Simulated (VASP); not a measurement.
# FeSb: structure and properties in VASP, part 2 of 8

Wanted: the relaxed cell of FeSb and its properties. The start is a cell from a database of measured crystal structures.

VASP 6.6.1; PBEsol, DFT+U (Fe d 5 eV), spin-polarised from a ferromagnetic start; plane waves and PAW (Fe, Sb).

So far: The starting structure; Full relaxation (PBEsol + U).

The database entry behind the starting cell differs from later determinations by our own check (0.1 to 0.3 % short, probably kX units), so it need not match the best structure at ambient conditions.

### Step 2. Full relaxation (PBEsol + U) (continued)

Parts of OUTCAR (step 2):

```text
ion  position               nearest neighbor table
   1  0.000  0.000  0.000-   2 2.56   2 2.56   4 2.67   3 2.67   4 2.67   3 2.67   4 2.67   3 2.67

  LATTYP: Found a hexagonal cell.
 ALAT       =     4.0600000000
 C/A-ratio  =     1.2635467980

 Subroutine GETGRP returns: Found 24 space group operations
 (whereof 12 operations were pure point group operations)

The static configuration has the point symmetry D_3d.
 The point group associated with its full space group is D_6h.

 Found     30 irreducible k-points:

   k-points           NKPTS =     30   k-points in BZ     NKDIM =     30   number of bands    NBANDS=     21

   dimension x,y,z NGX =    28 NGY =   28 NGZ =   36
   dimension x,y,z NGXF=    56 NGYF=   56 NGZF=   72

   ENCUT  =  400.0 eV  29.40 Ry    5.42 a.u.   6.62  6.62  8.37*2*pi/ulx,y,z

   NELECT =      26.0000    total number of electrons

 k-points in reciprocal lattice and weights: Automatic mesh
   0.00000000  0.00000000  0.00000000       0.003
   0.12500000  0.00000000  0.00000000       0.019
   0.25000000  0.00000000  0.00000000       0.019
   0.37500000  0.00000000  0.00000000       0.019
   0.50000000  0.00000000  0.00000000       0.009
   0.12500000  0.12500000  0.00000000       0.019
   0.25000000  0.12500000  0.00000000       0.038
   0.37500000  0.12500000  0.00000000       0.038
   0.25000000  0.25000000  0.00000000       0.019
[...]
0.25000000  0.25000000  0.40000000       0.038
   0.37500000  0.25000000  0.40000000       0.038

atom =   1  type =  1  l = 2

 onsite density matrix

spin component  1

  0.9478  0.0000  0.0000  0.0026  0.0000
  0.0000  0.9466  0.0000  0.0000  0.0026
  0.0000  0.0000  0.9331 -0.0000  0.0000
  0.0026  0.0000 -0.0000  0.9466  0.0000
  0.0000  0.0026  0.0000  0.0000  0.9478

spin component  2

  0.1529 -0.0000 -0.0000 -0.1035 -0.0000
 -0.0000  0.1158 -0.0000  0.0000 -0.1035
 -0.0000 -0.0000  0.8988  0.0000  0.0000
 -0.1035  0.0000  0.0000  0.1158 -0.0000
 -0.0000 -0.1035  0.0000 -0.0000  0.1529

 occupancies and eigenvectors

  o =  0.0292  v =  0.0000  0.0000  0.0000  0.0000  0.0000  0.6418  0.0000  0.0000  0.7669  0.0000      0.0000  0.0000  0.0000  0.0000  0.0000  0.0000  0.0000  0.0000  0.0000  0.0000
  o =  0.0292  v =  0.0000  0.0000  0.0000  0.0000  0.0000  0.0000 -0.7669  0.0000  0.0000 -0.6418      0.0000  0.0000  0.0000  0.0000  0.0000  0.0000  0.0000  0.0000  0.0000  0.0000
  o =  0.2395  v =  0.0000  0.0000  0.0000  0.0000  0.0000 -0.7669  0.0000  0.0000  0.6418  0.0000      0.0000  0.0000  0.0000  0.0000  0.0000  0.0000  0.0000  0.0000  0.0000  0.0000
  o =  0.2395  v =  0.0000  0.0000  0.0000  0.0000  0.0000  0.0000 -0.6418 -0.0000  0.0000  0.7669      0.0000  0.0000  0.0000  0.0000  0.0000  0.0000  0.0000  0.0000  0.0000  0.0000
  o =  0.8988  v =  0.0000  0.0000  0.0000  0.0000  0.0000  0.0000 -0.0000  1.0000 -0.0000  0.0000      0.0000  0.0000  0.0000  0.0000  0.0000  0.0000  0.0000  0.0000  0.0000  0.0000
  o =  0.9331  v =  0.0000 -0.0000 -1.0000 -0.0000  0.0000  0.0000  0.0000  0.0000  0.0000  0.0000      0.0000  0.0000  0.0000  0.0000  0.0000  0.0000  0.0000  0.0000  0.0000  0.0000
  o =  0.9445  v = -0.6248 -0.0000  0.0000  0.7808  0.0000  0.0000  0.0000  0.0000  0.0000  0.0000      0.0000  0.0000  0.0000  0.0000  0.0000  0.0000  0.0000  0.0000  0.0000  0.0000
  o =  0.9445  v =  0.0000 -0.7808  0.0000 -0.0000  0.6248  0.0000  0.0000  0.0000  0.0000  0.0000      0.0000  0.0000  0.0000  0.0000  0.0000  0.0000  0.0000  0.0000  0.0000  0.0000
  o =  0.9499  v = -0.7808  0.0000  0.0000 -0.6248  0.0000  0.0000  0.0000  0.0000  0.0000  0.0000      0.0000  0.0000  0.0000  0.0000  0.0000  0.0000  0.0000  0.0000  0.0000  0.0000
  o =  0.9499  v =  0.0000  0.6248  0.0000  0.0000  0.7808  0.0000  0.0000  0.0000  0.0000  0.0000      0.0000  0.0000  0.0000  0.0000  0.0000  0.0000  0.0000  0.0000  0.0000  0.0000

atom =   2  type =  1  l = 2

 onsite density matrix

spin component  1

  0.9478 -0.0000  0.0000 -0.0026 -0.0000
 -0.0000  0.9466 -0.0000  0.0000 -0.0026
  0.0000 -0.0000  0.9331 -0.0000  0.0000
 -0.0026  0.0000 -0.0000  0.9466 -0.0000
 -0.0000 -0.0026  0.0000 -0.0000  0.9478

spin component  2

  0.1529  0.0000 -0.0000  0.1035  0.0000
  0.0000  0.1158  0.0000  0.0000  0.1035
 -0.0000  0.0000  0.8988 -0.0000  0.0000
  0.1035  0.0000 -0.0000  0.1158  0.0000
  0.0000  0.1035  0.0000  0.0000  0.1529

 occupancies and eigenvectors

  o =  0.0292  v =  0.0000  0.0000  0.0000  0.0000  0.0000 -0.6418  0.0000 -0.0000  0.7669  0.0000      0.0000  0.0000  0.0000  0.0000  0.0000  0.0000  0.0000  0.0000  0.0000  0.0000
  o =  0.0292  v =  0.0000  0.0000  0.0000  0.0000  0.0000  0.0000 -0.7669 -0.0000 -0.0000  0.6418      0.0000  0.0000  0.0000  0.0000  0.0000  0.0000  0.0000  0.0000  0.0000  0.0000
  o =  0.2395  v =  0.0000  0.0000  0.0000  0.0000  0.0000 -0.7669  0.0000  0.0000 -0.6418 -0.0000      0.0000  0.0000  0.0000  0.0000  0.0000  0.0000  0.0000  0.0000  0.0000  0.0000
  o =  0.2395  v =  0.0000  0.0000  0.0000  0.0000  0.0000  0.0000  0.6418 -0.0000 -0.0000  0.7669      0.0000  0.0000  0.0000  0.0000  0.0000  0.0000  0.0000  0.0000  0.0000  0.0000
  o =  0.8988  v =  0.0000  0.0000  0.0000  0.0000  0.0000  0.0000  0.0000  1.0000  0.0000  0.0000      0.0000  0.0000  0.0000  0.0000  0.0000  0.0000  0.0000  0.0000  0.0000  0.0000
  o =  0.9331  v =  0.0000 -0.0000  1.0000  0.0000 -0.0000  0.0000  0.0000  0.0000  0.0000  0.0000      0.0000  0.0000  0.0000  0.0000  0.0000  0.0000  0.0000  0.0000  0.0000  0.0000
  o =  0.9445  v =  0.6248  0.0000 -0.0000  0.7808  0.0000  0.0000  0.0000  0.0000  0.0000  0.0000      0.0000  0.0000  0.0000  0.0000  0.0000  0.0000  0.0000  0.0000  0.0000  0.0000
  o =  0.9445  v =  0.0000 -0.7808 -0.0000  0.0000 -0.6248  0.0000  0.0000  0.0000  0.0000  0.0000      0.0000  0.0000  0.0000  0.0000  0.0000  0.0000  0.0000  0.0000  0.0000  0.0000
  o =  0.9499  v = -0.7808  0.0000 -0.0000  0.6248  0.0000  0.0000  0.0000  0.0000  0.0000  0.0000      0.0000  0.0000  0.0000  0.0000  0.0000  0.0000  0.0000  0.0000  0.0000  0.0000
  o =  0.9499  v =  0.0000 -0.6248  0.0000  0.0000  0.7808  0.0000  0.0000  0.0000  0.0000  0.0000      0.0000  0.0000  0.0000  0.0000  0.0000  0.0000  0.0000  0.0000  0.0000  0.0000

 average (electrostatic) potential at core
       1 -43.0804       2 -43.0804       3 -85.3250       4 -85.3250

 E-fermi :   6.9259

 spin component 1
 k-point     1 :       0.0000    0.0000    0.0000
  band No.  band energies     occupation
    ...
     11       1.8168      1.00000
     12       1.8168      1.00000
     13       4.5411      1.00000
     14       6.9118      0.65559
     15       6.9118      0.65558
     16       7.5803      0.00000
     17       7.5803      0.00000
     18       9.2654      0.00000
     19       9.9681      0.00000
     20      10.1062      0.00000
    ...

 k-point     2 :       0.1250    0.0000    0.0000
  band No.  band energies     occupation
    ...
     11       1.8075      1.00000
     12       1.8164      1.00000
     13       4.5173      1.00000
     14       5.3573      1.00000
     15       6.0571      1.00000
     16       7.1590      0.00000
     17       8.3426      0.00000
     18       9.5909      0.00000
     19      10.3258      0.00000
     20      11.0970      0.00000
    ...

 k-point     3 :       0.2500    0.0000    0.0000
  band No.  band energies     occupation
    ...
     12       1.8159      1.00000
     13       3.5910      1.00000
     14       4.4445      1.00000
     15       5.0848      1.00000
     16       6.1181      1.00000
     17       8.4512      0.00000
     18       8.9470      0.00000
     19      10.1940      0.00000
     20      11.5479      0.00000
     21      11.7296      0.00000

 k-point     4 :       0.3750    0.0000    0.0000
  band No.  band energies     occupation
    ...
     12       2.3651      1.00000
     13       3.0199      1.00000
     14       4.2955      1.00000
     15       4.3924      1.00000
     16       4.9751      1.00000
     17       7.1548      0.00000
     18       9.1412      0.00000
     19       9.4957      0.00000
     20      11.3781      0.00000
     21      11.4073      0.00000

 k-point     5 :       0.5000    0.0000    0.0000
  band No.  band energies     occupation
    ...
     13       3.6541      1.00000
     14       4.0203      1.00000
     15       4.1257      1.00000
     16       4.1346      1.00000
     17       6.5704      1.00000
     18       9.1720      0.00000
     19       9.2595      0.00000
     20      11.2278      0.00000
     21      11.3260      0.00000

 k-point     6 :       0.1250    0.1250    0.0000
  band No.  band energies     occupation
    ...
     11       1.7930      1.00000
     12       1.8187      1.00000
     13       4.1896      1.00000
     14       4.4747      1.00000
     15       4.7282      1.00000
     16       7.5968      0.00000
     17       7.7377      0.00000
     18       8.8730      0.00000
     19      11.0749      0.00000
     20      11.2382      0.00000
    ...

  Total        0.0051967      0.0051967     -0.0068144      0.0000000     -0.0000000      0.0000000
  in kB        0.0994320      0.0994320     -0.1303854      0.0000000     -0.0000000      0.0000000
  external PRESSURE =       0.0228262 kB  Pullay stress =       0.0000000 kB

  energy-cutoff  :      400.00
  volume of cell :       83.74
      direct lattice vectors                 reciprocal lattice vectors
     4.226844013  0.000000000  0.000000000     0.236583133  0.136591336  0.000000000
    -2.113422006  3.660554293  0.000000000     0.000000000  0.273182671  0.000000000
     0.000000000 -0.000000000  5.411868292     0.000000000 -0.000000000  0.184779072

 POSITION                                       TOTAL-FORCE (eV/Angst)
 -----------------------------------------------------------------------------------
      4.22684     -0.00000      5.41187        -0.000000     -0.000000      0.000000
      4.22684     -0.00000      2.70593        -0.000000     -0.000000      0.000000
     -0.00000      2.44037      1.35297        -0.000000      0.000000      0.000000
      2.11342      1.22018      4.05890         0.000000     -0.000000     -0.000000
 -----------------------------------------------------------------------------------
    total drift:                                0.000000      0.000000      0.000000

  FREE ENERGIE OF THE ION-ELECTRON SYSTEM (eV)
  ---------------------------------------------------
  free  energy   TOTEN  =       -19.9458499749 eV

  energy  without entropy=      -19.9440995046  energy(sigma->0) =      -19.94497474

 reached required accuracy - stopping structural energy minimisation

 total charge
# of ion       s       p       d       tot
------------------------------------------
    1        0.383   0.392   6.137   6.911
    2        0.383   0.392   6.137   6.911
    3        1.157   1.274   0.037   2.467
    4        1.157   1.274   0.037   2.467
--------------------------------------------------
tot          3.079   3.331  12.347  18.758

 magnetization (x)
# of ion       s       p       d       tot
------------------------------------------
    1        0.034   0.025   3.282   3.340
    2        0.034   0.025   3.282   3.340
    3        0.020  -0.152   0.001  -0.131
    4        0.020  -0.152   0.001  -0.131
--------------------------------------------------
tot          0.107  -0.253   6.565   6.419

[... 6 further parts left out ...]
```

CONTCAR:

```
FeSb
   1.00000000000000
     4.2268440126016031    0.0000000000000000    0.0000000000000000
    -2.1134220063008016    3.6605542927866046    0.0000000000000000
     0.0000000000000000   -0.0000000000000000    5.4118682917962433
  Fe              Sb
     2     2
Direct
     1.0000000000000000    0.0000000000000000    1.0000000000000000
     1.0000000000000000    0.0000000000000000    0.5000000000000000
     0.3333333332999970    0.6666666667000030    0.2500000000000000
     0.6666666667000030    0.3333333332999970    0.7500000000000000
```

The magnetic state follows from one typed start and may not be the lowest. The k-mesh is coarse for a metal. A U on the itinerant d states of such a compound is hard to justify; it moves the bands at the Fermi level and favours large moments. The PAW data sets were made with PBE, which is usual practice but a small mismatch for other functionals. After so large a change of volume the plane waves of the start cell no longer fit, so the final stress carries a basis-set error. The run keeps the 24 symmetry operations of its start, so it cannot find a distortion of lower symmetry.

The steps of the relaxation:

```
step  energy less that of the first step (eV)  largest force (eV/Å)  pressure (GPa)  volume (Å³)
   1                                   0.0000                0.0000           12.90        73.23
   2                                  -0.2798                0.0000           -4.33        90.00
   3                                  -0.3719                0.0000            0.03        83.65
   4                                  -0.3718                0.0000           -0.14        83.87
   5                                  -0.3726                0.0000           -0.15        83.87
   6                                  -0.3729                0.0000           -0.14        83.87
   7                                  -0.3727                0.0000           -0.08        83.87
   8                                  -0.3730                0.0000           -0.09        83.87
   9                                  -0.3730                0.0000           -0.13        83.87
  10                                  -0.3730                0.0000            0.09        83.62
  11                                  -0.3730                0.0000            0.00        83.74
```

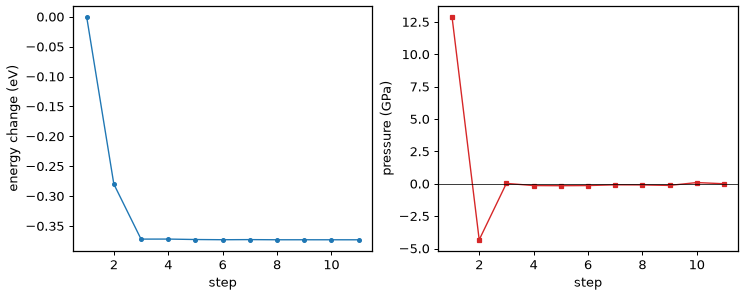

Energy and pressure along the relaxation.

| conventional cell, symmetrised | before | after | change |
| --- | --- | --- | --- |
| a (Å) | 4.060 | 4.227 | +4.1 % |
| b (Å) | 4.060 | 4.227 | +4.1 % |
| c (Å) | 5.130 | 5.412 | +5.5 % |
| volume (Å³/atom) | 18.31 | 20.93 | +14.3 % |

Final coordinates:

```
Fe Sb
1.0
     4.22684    0.00000    0.00000
    -2.11342    3.66055    0.00000
     0.00000    0.00000    5.41187
Fe Sb
2 2
Cartesian
  0.0000 0.0000 0.0000
  0.0000 0.0000 2.7059
  0.0000 2.4404 1.3530
  2.1134 1.2202 4.0589
```

Numbers from this step:

| Item | Value |
| --- | --- |
| electrons | 26 |
| bands | 21 |
| irreducible k-points | 30 |
| symmetry operations | 24 |
| free energy (TOTEN) | -19.95 eV |
| energy at zero smearing | -19.94 eV |
| Fermi energy | 6.926 eV |
| pressure | 0.002283 GPa |
| moment of the cell, from the last line of the log | 6.303 μB |
| metallic | yes |
| SCF cycles over all ionic steps | 101 |

Spin moment in the PAW sphere by atom:

| atom | spin moment in the PAW sphere (μB) |
| --- | --- |
| Fe1 | 3.34 |
| Fe2 | 3.34 |
| Sb3 | -0.13 |
| Sb4 | -0.13 |

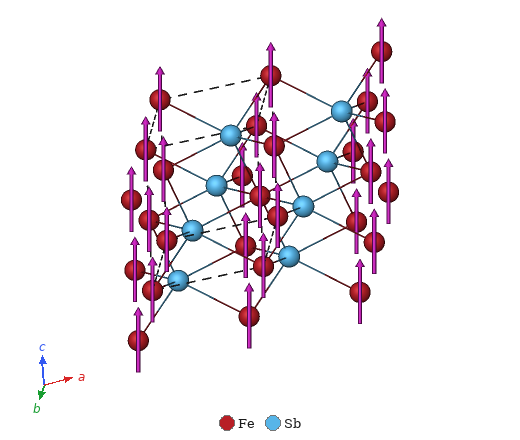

Spin moment in the PAW sphere as arrows, the longest 3.34 μB. Up and down stand for the sign. Arrows give size and sign along the axis of quantisation, drawn up and down the page. Bonds to atoms that aren't drawn are left out. 2×2×1 cells are drawn. Some periodic images of atoms are drawn too.

It ends with forces that vanish by symmetry and a pressure of 0.00 GPa. The volume lies +14.3 % from that of the database's start. That is far more than a functional's usual error.

Measured cost of this study's runs, whether or not they are used above (VASP, PBEsol+U, spin-polarised, FeSb, 4 atoms, cutoff 400 eV), all on 4 MPI ranks of AMD EPYC 7R43 (Zen 3), shared host:

| run | k-mesh | wall time |
| --- | --- | --- |
| cell relaxation | 8×8×5 | 9.1 min |
| cell relaxation | 7×7×5 | 3.3 min |
| SCF | 7×7×5 | 1.8 min |
| SCF and bands | 7×7×5 | 5.3 min |
| SCF and DOS | 11×11×7 | 4 min |
| finite displacements | 11×11×7 | 58 min |
| SCF and field gradients | 7×7×5 | 90 s |

(Continued in part 3 of 8.)

[Lines on the potential files, build, host, timing and source positions are cut from VASP's logs without a mark.]

[Logs are printed without paths, hosts, clocks, repeated set-up lines and the standing remarks that a program may print on its own settings, such as how far it seeks lower states.]

[Hosts, paths, dates, database ids (printed as entryN), source tags and the programs' standing remarks are cut or masked in the printed files.]

[A measured line is paired with the nearest computed mode of its activity, which favours agreement.]

[In band tables of VASP the shares of atoms and orbitals are scaled to a sum of 1 inside the atoms' spheres.]
